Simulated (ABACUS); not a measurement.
Band-structure run, with input and output: Bi (part 1 of 2)

Bi (2 atoms in the cell), computed with Kohn-Sham DFT of a periodic cell, WC, SSSP 1.3 efficiency PBE, no spin polarisation (ABACUS 3.10.1).

The structure derives from an entry of the Crystallography Open Database.

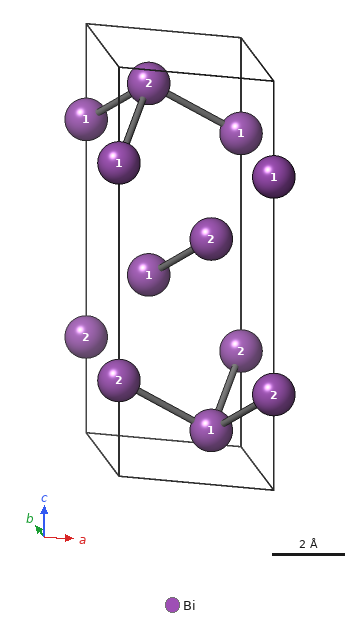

Fig. 1: The structure (ball-and-stick view of the cell 3 times as large as that of the calculation, set on its symmetry axes, seen slightly off an axis; atoms are numbered from 1 in the order of the input).

Input file:
```python
"""ABACUS run from a structure file: ASE reads it, the script writes STRU, KPT and INPUT."""
import re
import subprocess
from ase.io import read
from ase.units import Bohr

atoms = read("POSCAR")
atoms = atoms[(-atoms.numbers).argsort(kind="stable")]  # ABACUS lists atoms element by element
pseudo = {'Bi': 'Bi_pbe_v1.uspp.F.UPF'}
orbital = {}
magmoms = None
kmesh = [6, 6, 6]
params = {
    'suffix': 'Bi',
    'calculation': 'scf',
    'basis_type': 'pw',
    'pseudo_dir': './',
    'symmetry': 1,
    'dft_functional': 'wc',
    'ecutwfc': 55,
    'pseudo_rcut': 10,
    'nspin': 1,
    'nbands': 25,
    'ks_solver': 'dav',
    'smearing_method': 'fd',
    'smearing_sigma': 0.00367493,
    'scf_thr': 1e-08,
    'scf_nmax': 100,
    'mixing_type': 'broyden',
    'mixing_beta': 0.7,
    'cal_force': 1,
    'cal_stress': 1,
    'ecutrho': 440,
    'out_chg': 1,
    'kpar': 4,
}

symbols = atoms.get_chemical_symbols()
elements = list(dict.fromkeys(symbols))
lines = ["ATOMIC_SPECIES"] + [f"{e} {atoms.get_masses()[symbols.index(e)]:.4f} {pseudo[e]}" for e in elements]
if orbital:
    lines += ["", "NUMERICAL_ORBITAL"] + [orbital[e] for e in elements]
lines += ["", "LATTICE_CONSTANT", f"{1 / Bohr:.10f}", "", "LATTICE_VECTORS"]
lines += [" ".join(f"{x:.10f}" for x in v) for v in atoms.cell]
lines += ["", "ATOMIC_POSITIONS", "Direct"]
for e in elements:
    lines += ["", e, "0.0", str(symbols.count(e))]
    for i, p in enumerate(atoms.get_scaled_positions(wrap=False)):
        if symbols[i] == e:
            mag = "" if magmoms is None else " mag " + " ".join(str(x) for x in (magmoms[i] if isinstance(magmoms[i], list) else [magmoms[i]]))
            lines.append(" ".join(f"{x:.10f}" for x in p) + " 1 1 1" + mag)
open("STRU", "w").write("\n".join(lines) + "\n")
open("KPT", "w").write("K_POINTS\n0\nGamma\n%d %d %d 0 0 0\n" % tuple(kmesh))
open("INPUT", "w").write("INPUT_PARAMETERS\n" + "".join(f"{k:<20s}{v}\n" for k, v in params.items()))

done = subprocess.run(['mpirun', '-np', '4', 'abacus'])
if done.returncode:
    raise SystemExit(done.returncode)
log = open("OUT.Bi/running_scf.log").read()
print("final energy (eV):", re.findall(r"FINAL_ETOT_IS (\S+)", log))
```

File POSCAR:
```
Bi
1.0
    2.2675000000      1.3091417354      3.9380000000
   -2.2675000000      1.3091417354      3.9380000000
    0.0000000000     -2.6182834708      3.9380000000
Bi
2
Direct
    0.7660000000      0.7660000000      0.7660000000
    0.2340000000      0.2340000000      0.2340000000
```

File INPUT:
```
INPUT_PARAMETERS
suffix              Bi
calculation         scf
basis_type          pw
pseudo_dir          ./
symmetry            1
dft_functional      wc
ecutwfc             55
pseudo_rcut         10
nspin               1
nbands              25
ks_solver           dav
smearing_method     fd
smearing_sigma      0.00367493
scf_thr             1e-08
scf_nmax            100
mixing_type         broyden
mixing_beta         0.7
cal_force           1
cal_stress          1
ecutrho             440
out_chg             1
kpar                4
```

File STRU:
```
ATOMIC_SPECIES
Bi 208.9804 Bi_pbe_v1.uspp.F.UPF

LATTICE_CONSTANT
1.8897261258

LATTICE_VECTORS
2.2675000000 1.3091417354 3.9380000000
-2.2675000000 1.3091417354 3.9380000000
0.0000000000 -2.6182834708 3.9380000000

ATOMIC_POSITIONS
Direct

Bi
0.0
2
0.7660000000 0.7660000000 0.7660000000 1 1 1
0.2340000000 0.2340000000 0.2340000000 1 1 1
```

File KPT:
```
K_POINTS
0
Gamma
6 6 6 0 0 0
```

Machine: 4 threads of Intel Xeon @ 2.50GHz (Skylake/Cascade Lake), 16 GiB of memory available, shared host.

Command:
```bash
OMP_NUM_THREADS=1 python run_abacus.py > log
```

Output:
```
ABACUS v3.10.1

               Atomic-orbital Based Ab-initio Computation at UStc

 ------------------------------------------------------------------------------------

 READING GENERAL INFORMATION
                           global_out_dir = OUT.Bi/
                           global_in_card = INPUT
                               pseudo_dir = ./
                              orbital_dir =
                                    DSIZE = 4
                                    GSIZE = 1

 READING UNITCELL INFORMATION
                                    ntype = 1
                  lattice constant (Bohr) = 1.88973
              lattice constant (Angstrom) = 1

 READING ATOM TYPE 1
                               atom label = Bi
                      L=0, number of zeta = 1
                      L=1, number of zeta = 1
                      L=2, number of zeta = 1
             number of atom for this type = 2

                        TOTAL ATOM NUMBER = 2
DIRECT COORDINATES
    atom                   x                   y                   z     mag                  vx                  vy                  vz
taud_Bi1            0.7660000000        0.7660000000        0.7660000000  0.0000        0.0000000000        0.0000000000        0.0000000000
taud_Bi2            0.2340000000        0.2340000000        0.2340000000  0.0000        0.0000000000        0.0000000000        0.0000000000

                          Volume (Bohr^3) = 473.323
                             Volume (A^3) = 70.1391

 Lattice vectors: (Cartesian coordinate: in unit of a_0)
              +2.2675            +1.30914              +3.938
              -2.2675            +1.30914              +3.938
                   +0            -2.61828              +3.938
 Reciprocal vectors: (Cartesian coordinate: in unit of 2 pi/a_0)
            +0.220507            +0.12731          +0.0846453
            -0.220507            +0.12731          +0.0846453
                   +0            -0.25462          +0.0846453
 The esolver type has been set to : ksdft_pw

                PAO radial cut off (Bohr) = 10

 Read in pseudopotential file is Bi_pbe_v1.uspp.F.UPF
                     pseudopotential type = US
          exchange-correlation functional = PBE
                 nonlocal core correction = 1
                        valence electrons = 15
                                     lmax = 2
                           number of zeta = 3
                     number of projectors = 6
                           L of projector = 0
                           L of projector = 0
                           L of projector = 1
                           L of projector = 1
                           L of projector = 2
                           L of projector = 2
 XC functional updated to : wc
          exchange-correlation functional = WC
     initial pseudo atomic orbital number = 18

 SETUP THE ELECTRONS NUMBER
            electron number of element Bi = 15
      total electron number of element Bi = 30
            AUTOSET number of electrons:  = 30
                           occupied bands = 15
                                   NBANDS = 25
                                   NLOCAL = 18

%%%%%%%%%%%%%%%%%%%%%%%%%%%%%%%%%%%%%%%%%%%%%%%%%%%%%%%%%%%%%%%%%%%%%%%%%%%%%%%%%%%%%%%%%%%%%%%%%%%%%%%%%%
 Warning: the number of valence electrons in pseudopotential > 5 for Bi: [Xe] 4f14 5d10 6s2 6p3
 Pseudopotentials with additional electrons can yield (more) accurate outcomes, but may be less efficient.
 If you're confident that your chosen pseudopotential is appropriate, you can safely ignore this warning.
%%%%%%%%%%%%%%%%%%%%%%%%%%%%%%%%%%%%%%%%%%%%%%%%%%%%%%%%%%%%%%%%%%%%%%%%%%%%%%%%%%%%%%%%%%%%%%%%%%%%%%%%%%

 SETUP THE PLANE WAVE BASIS
 energy cutoff for charge/potential (unit:Ry) = 220
            fft grid for charge/potential = [ 45, 45, 45 ]
                        fft grid division = [ 1, 1, 1 ]
        big fft grid for charge/potential = [ 60, 60, 60 ]
                                     nbxx = 216000
                                     nrxx = 91125

 SETUP PLANE WAVES FOR CHARGE/POTENTIAL
                    number of plane waves = 26051
                         number of sticks = 1177

 PARALLEL PW FOR CHARGE/POTENTIAL
     PROC   COLUMNS(POT)             PW
        1           1177          26051
 --------------- sum -------------------
        1           1177          26051
                            number of |g| = 1903
                                  max |g| = 19.8976
                                  min |g| = 0

 energy cutoff for dense charge/potential (unit:Ry) = 440
      fft grid for dense charge/potential = [ 60, 60, 60 ]
                                     nrxx = 216000

 SETUP PLANE WAVES FOR dense CHARGE/POTENTIAL
                    number of plane waves = 73843
                         number of sticks = 2353

 PARALLEL PW FOR dense CHARGE/POTENTIAL
     PROC   COLUMNS(POT)             PW
        1           2353          73843
 --------------- sum -------------------
        1           2353          73843
                            number of |g| = 4973
                                  max |g| = 39.7871
                                  min |g| = 0

----------- Double Check Mixing Parameters Begin ------------
mixing_type: broyden
mixing_beta: 0.7
mixing_gg0: 1
mixing_gg0_min: 0.1
mixing_ndim: 8
----------- Double Check Mixing Parameters End ------------

 LATTICE VECTORS: (CARTESIAN COORDINATE: IN UNIT OF A0)
              +2.2675            +1.30914              +3.938
              -2.2675            +1.30914              +3.938
                   +0            -2.61828              +3.938
                       right hand lattice = 1
                                   NORM_A = 4.72898
                                   NORM_B = 4.72898
                                   NORM_C = 4.72898
                           ALPHA (DEGREE) = 57.3042
                           BETA  (DEGREE) = 57.3042
                           GAMMA (DEGREE) = 57.3042

 The lattice vectors have been changed (STRU_SIMPLE.cif)

(for optimal symmetric configuration:)
                             BRAVAIS TYPE = 7
                     BRAVAIS LATTICE NAME = 07. Rhombohedral (Trigonal) cell
                                    ibrav = 7
                                    IBRAV = 7
                                  BRAVAIS = TRIGONAL (RHOMBOEDRIC) CELL
                       LATTICE CONSTANT A = 4.72898
                               COS(ALPHA) = 0.540178
Original cell was already a primitive cell.
                        ROTATION MATRICES = 12
              PURE POINT GROUP OPERATIONS = 12
                   SPACE GROUP OPERATIONS = 12
                                       C2 = 3
                                       C3 = 2
                                       C4 = 0
                                       C6 = 0
                                       S1 = 3
                                       S3 = 0
                                       S4 = 0
                                       S6 = 2
                              POINT GROUP = D_3d
                                       C2 = 3
                                       C3 = 2
                                       C4 = 0
                                       C6 = 0
                                       S1 = 3
                                       S3 = 0
                                       S4 = 0
                                       S6 = 2
               POINT GROUP IN SPACE GROUP = D_3d

 SETUP K-POINTS
                                    nspin = 1
                   Input type of k points = Monkhorst-Pack(Gamma)
                                   nkstot = 216
                       right hand lattice = 1
(for reciprocal lattice: )
                             BRAVAIS TYPE = 7
                     BRAVAIS LATTICE NAME = 07. Rhombohedral (Trigonal) cell
                                    ibrav = 7
                       right hand lattice = 1
(for k-lattice: )
                             BRAVAIS TYPE = 7
                     BRAVAIS LATTICE NAME = 07. Rhombohedral (Trigonal) cell
                                    ibrav = 7
                       right hand lattice = 1
                        ROTATION MATRICES = 12
                               nkstot_ibz = 32
K-POINTS REDUCTION ACCORDING TO SYMMETRY
     IBZ    DIRECT_X    DIRECT_Y    DIRECT_Z  WEIGHT  ibz2bz
       1  0.00000000  0.00000000  0.00000000  0.0046       0
       2  0.16666667  0.00000000  0.00000000  0.0278       1
       3  0.33333333  0.00000000  0.00000000  0.0278       2
       4  0.50000000  0.00000000  0.00000000  0.0139       3
       5  0.16666667  0.16666667  0.00000000  0.0278       7
       6  0.33333333  0.16666667  0.00000000  0.0556       8
       7  0.50000000  0.16666667  0.00000000  0.0556       9
       8 -0.16666667  0.33333333  0.00000000  0.0556      10
       9 -0.16666667  0.16666667  0.00000000  0.0278      11
      10  0.33333333  0.33333333  0.00000000  0.0278      14
      11  0.50000000  0.33333333  0.00000000  0.0556      15
      12 -0.33333333  0.33333333  0.00000000  0.0278      16
      13  0.50000000  0.50000000  0.00000000  0.0139      21
      14  0.16666667  0.16666667  0.16666667  0.0093      43
      15  0.33333333  0.16666667  0.16666667  0.0278      44
      16  0.50000000  0.16666667  0.16666667  0.0278      45
      17 -0.33333333  0.16666667  0.16666667  0.0278      46
      18 -0.16666667  0.16666667  0.16666667  0.0278      47
      19  0.33333333  0.33333333  0.16666667  0.0278      50
      20  0.50000000  0.33333333  0.16666667  0.0556      51
      21 -0.33333333  0.16666667  0.33333333  0.0556      52
      22 -0.16666667  0.33333333  0.16666667  0.0556      53
      23  0.50000000  0.50000000  0.16666667  0.0278      57
      24  0.50000000  0.33333333 -0.16666667  0.0556      58
      25 -0.16666667  0.50000000  0.16666667  0.0278      59
      26  0.33333333  0.33333333 -0.16666667  0.0278      64
      27  0.33333333  0.33333333  0.33333333  0.0093      86
      28  0.50000000  0.33333333  0.33333333  0.0278      87
      29 -0.33333333  0.33333333  0.33333333  0.0278      88
      30  0.50000000  0.50000000  0.33333333  0.0278      93
[... 2 further k points ...]

                               nkstot now = 32
[... K-POINTS DIRECT COORDINATES: 32 rows ...]

           k-point number in this process = 8
       minimum distributed K point number = 8
[... stars of the k points ...]

[... K-POINTS CARTESIAN COORDINATES: 8 rows ...]

[... K-POINTS DIRECT COORDINATES: 8 rows ...]

 SETUP PLANE WAVES FOR WAVE FUNCTIONS
     energy cutoff for wavefunc (unit:Ry) = 55
              fft grid for wave functions = [ 45, 45, 45 ]
                    number of plane waves = 3889
                         number of sticks = 329

 PARALLEL PW FOR WAVE FUNCTIONS
     PROC   COLUMNS(POT)             PW
        1            329           3889
 --------------- sum -------------------
        1            329           3889

 SETUP NONLOCAL PSEUDOPOTENTIALS IN PLANE WAVE BASIS
 Bi non-local projectors:
 projector 1 L=0
 projector 2 L=0
 projector 3 L=1
 projector 4 L=1
 projector 5 L=2
 projector 6 L=2
      TOTAL NUMBER OF NONLOCAL PROJECTORS = 36

 Init Non-Local PseudoPotential table :
 Init Non-Local-Pseudopotential done.

                                     npwx = 3275

 Make real space PAO into reciprocal space.
       max mesh points in Pseudopotential = 789
     dq(describe PAO in reciprocal space) = 0.01
                                    max q = 894

 number of pseudo atomic orbitals for Bi is 3
WARNING: norm of atomic wavefunction # 3 of atomic type Bi is 0.99999, renormalized

 -------------------------------------------
 SELF-CONSISTENT
 -------------------------------------------
                                 init_chg = atomic

 PW ALGORITHM --------------- ION=   1  ELEC=   1--------------------------------

 Density error is 1.48048951443
                          Error Threshold = 0.01
```

Hardware: 4 MPI ranks of Intel Xeon Platinum 8259CL (Skylake/Cascade Lake).
